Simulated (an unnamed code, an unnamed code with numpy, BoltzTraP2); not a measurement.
## CsO: Seebeck coefficient, 600 K against p-type doping, fitted and tested on a withheld row

System: CsO, 2 Cs and 2 O in the cell, space group Immm. Cell as run: a = 5.397, b = 5.397, c = 5.397 Å, angles 132.8, 106.9, 91.7°, 4 atoms. From the study “Carriers in CsO”.

Method: DFT LDA, scalar-relativistic, plane waves, PAW (unnamed code). Settings shared by all rows: cutoff 420 eV, Gaussian occupations. Semilocal functionals usually give gaps that are too small, and light masses that are too light along with them. Spin–orbit coupling is left out, which can shift and split bands of the heavier elements. The cell is held at the given size, where this functional leaves a pressure of -2.4 GPa; gaps, masses and elastic constants belong to that cell.

Boltzmann transport in rigid bands with a constant relaxation time, without phonon drag. Mean of the diagonal.

The table, with one value held back:

```csv
p-type doping (cm⁻³),"Seebeck coefficient, 600 K (μV/K)"
1.000e17,853.9
1.000e18,655.5
3.000e18,560.9
1.000e19,457.6
3.000e19,?
1.000e20,264.0
3.000e20,179.1
1.000e21,102.7
```

**Question.** Choose a law, fit it, and give the withheld Seebeck coefficient, 600 K (p-type doping = 3.000e19 cm⁻³).

**Law.** For a non-degenerate semiconductor the Seebeck coefficient moves by (k/e) ln 10 = 198 μV/K for each decade of carriers, a straight line in log10 n. Only rows with |S| over 200 μV/K (a picked bound, near the onset of degeneracy) and past any maximum of |S| are used. In symbols, S = c0 + c1 log10 n, with Seebeck coefficient, 600 K in μV/K.

**Fit.** Least squares on 5 rows: the means are 18.4954 for log10 n and 558.38 for the value; the sums about the means are Sxx = 5.00042 and Sxy = -983.858. So c1 = Sxy/Sxx = -196.755 and c0 = 558.38 − c1 × 18.4954 = 4197.44.

```csv
p-type doping (cm⁻³),log10 n,computed,fit,computed − fit
1.000e17,17,853.9,852.60,1.30
1.000e18,18,655.5,655.85,-0.35
3.000e18,18.477,560.9,562.00,-1.10
1.000e19,19,457.6,459.09,-1.49
1.000e20,20,264.0,262.34,1.66
```

The slope is -197 μV/K a decade, 99 % of the non-degenerate 198.

**Prediction.** At p-type doping = 3.000e19 cm⁻³, log10 n = 19.477, so the law predicts 365.24 μV/K. The computed value is 364.0 μV/K, 1.24 below the prediction (0.3 % of it). The row lies between fitted rows, so this is an interpolation. The miss is about equal to the rms residual of the fit, 1.26.

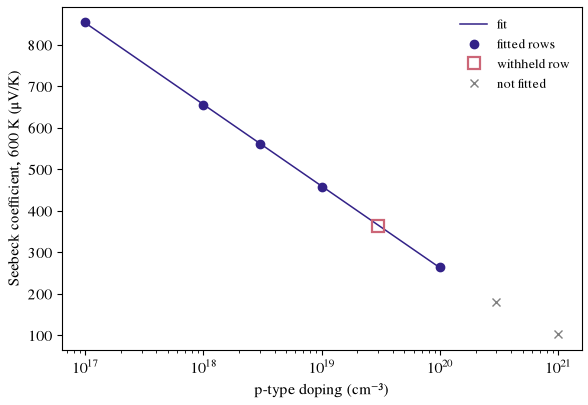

The rows, the fitted law and the withheld row.

Measured cost of this study's runs, whether or not they are used above (unnamed code, LDA, CsO, 4 atoms, cutoff 420 eV), all on 2 threads of Intel Xeon Platinum 8488C (Sapphire Rapids), shared host:

| run | k-mesh | dense mesh | runs | wall time |
| --- | --- | --- | --- | --- |
| SCF | 6×6×6 | – | 1 | 1.9 s |
| relaxation of atoms | 8×8×8 | – | 1 | 25 s |
| SCF, dense-mesh levels and bands, from a saved state | 8×8×8 | 12×12×12 | 1 | 11 s |
| SCF and states at listed k-points, from a saved state | 8×8×8 | – | 3 | 4.4 to 10 s each |

[Launcher and loader lines and one remark on files are left out of these logs.]

[Logs are printed without paths, hosts, clocks, repeated set-up lines and the standing remarks that a program may print on its own settings, such as how far it seeks lower states.]

[Hosts, paths, dates, database ids (printed as entryN), source tags and the programs' standing remarks are cut or masked in the printed files.]
